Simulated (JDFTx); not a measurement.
## A series of single points on NiO

System: NiO (Fm-3m, 2 atoms in the cell).
Method: Kohn-Sham DFT of a periodic cell, LDA, PseudoDojo-SR-LDA-0.4.1-standard, spin-polarised (JDFTx 1.7.0 (patched build)).

The 7 runs differ only in the geometry, by an even scaling of the cell at fixed fractional positions. The structure derives from an entry of the Crystallography Open Database.

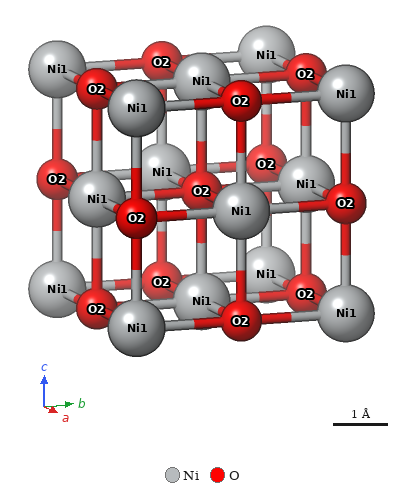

Figure 1. The structure of run 4 (ball-and-stick view of the cell 4 times as large as that of the calculation, set on its symmetry axes, seen slightly off an axis; atoms are numbered from 1 in the order of the input). An atom can appear more than once, as a periodic image.

**The input of run 4**
```
include NiO.lattice
coords-type Lattice
include NiO.ionpos

ion-species pseudo/Ni.upf
ion-species pseudo/O.upf
elec-cutoff 49 392
elec-ex-corr lda-PW
kpoint-folding 11 11 11
elec-smearing Fermi 0.0018374661
elec-n-bands 19
spintype z-spin
initial-magnetic-moments Ni 1
elec-initial-magnetization 1 no
electronic-SCF nIterations 100 energyDiffThreshold 1e-09
electronic-minimize nIterations 30 energyDiffThreshold 1e-7
forces-output-coords Cartesian

dump-name run.$VAR
dump End Ecomponents EigStats BandEigs Kpoints Forces Stress
```

**File NiO.lattice of run 4**
```
lattice \
    0.0000000000     3.9417828252     3.9417828252 \
    3.9417828252     0.0000000000     3.9417828252 \
    3.9417828252     3.9417828252     0.0000000000
```

**File NiO.ionpos of run 4**
```
ion Ni     0.0000000000     0.0000000000     0.0000000000 1
ion O      0.5000000000     0.5000000000     0.5000000000 1
```

Command:
```bash
jdftx -c 1 -i NiO.in -o NiO.out
```

Lattice vectors (Å) and fractional positions of run 4:
```
   0.000000    2.085902    2.085902
   2.085902    0.000000    2.085902
   2.085902    2.085902    0.000000
Ni  0.000000  0.000000  0.000000
O   0.500000  0.500000  0.500000
```

Run 6 differs from it as follows:
```diff
-    0.0000000000     3.9417828252     3.9417828252 \
-    3.9417828252     0.0000000000     3.9417828252 \
-    3.9417828252     3.9417828252     0.0000000000
+    0.0000000000     3.9936543371     3.9936543371 \
+    3.9936543371     0.0000000000     3.9936543371 \
+    3.9936543371     3.9936543371     0.0000000000
```

**Results, with one run withheld**

| run | volume per atom (Å³) | free energy per atom, from the lowest run given (meV) | pressure (GPa) |
| --- | --- | --- | --- |
| 1 | 8.531 | 0.00 | −8.41 |
| 2 | 8.713 | 12.09 | −12.90 |
| 3 | 8.894 | 28.96 | −16.86 |
| 4 | 9.076 | 50.04 | −20.35 |
| 5 | 9.257 | 74.85 | −23.43 |
| 6 | 9.439 | ? | ? |
| 7 | 9.620 | 133.88 | −28.50 |

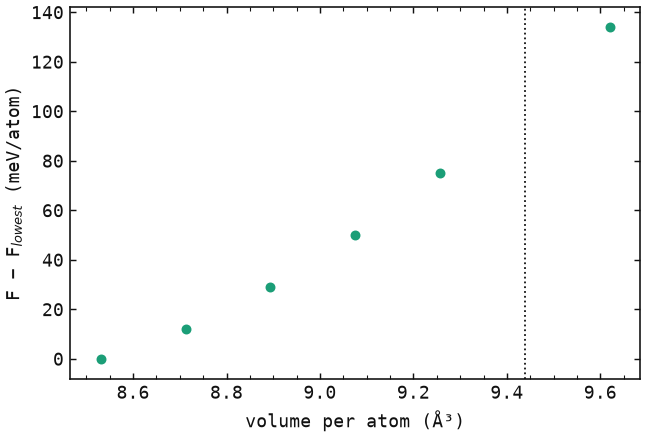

Figure 2. Free energy per atom of the runs given; the dotted line marks run 6.

Fit the runs given and predict run 6.

A cubic polynomial in V^(−2/3) (the Birch–Murnaghan form), fitted to the 6 runs given, misses them by at most 0.04 meV per atom. With x = V^(−2/3) − 0.23106 Å⁻², it reads F = 41.182 − 6930 x + 2.4026e+05 x² + 3.9064e+05 x³ (meV per atom). At run 6 it gives 103.00 meV per atom, and the run itself gives 102.93. The slope of the fit gives a pressure −dF/dV of −26.13 GPa there, and the run prints −26.13 GPa. The fit has no minimum inside this range.

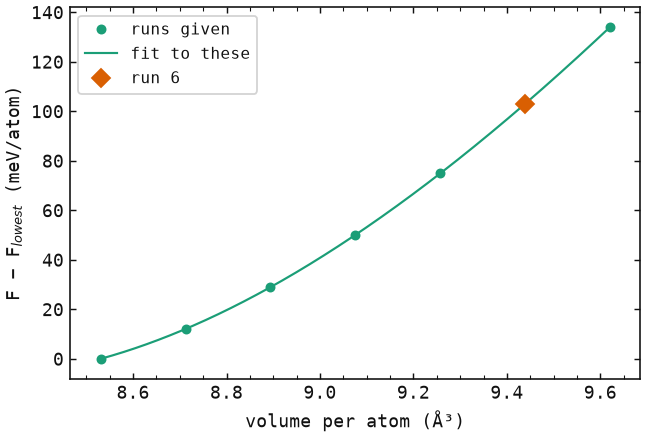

Figure 3. The fit and the withheld run.

**Some lines of the output (run 6)**
```
[...]
unit cell volume = 127.392
     Etot =     -180.1770156039867743
        F =     -180.1775494480430382
	HOMO-LUMO gap: +0.000374
	Optical gap  : +0.009867 at state 82 ( [ +0.000000 +0.272727 +0.454545 ] spin -1 )
```

Run times: 7 timed runs behind this (LDA equation of state; inputs of 2 atoms) took 3.8 to 4.4 min of wall time each (median 3.9 min), on one thread of Arm Neoverse V1. The hosts were shared with other jobs, which can slow a run.
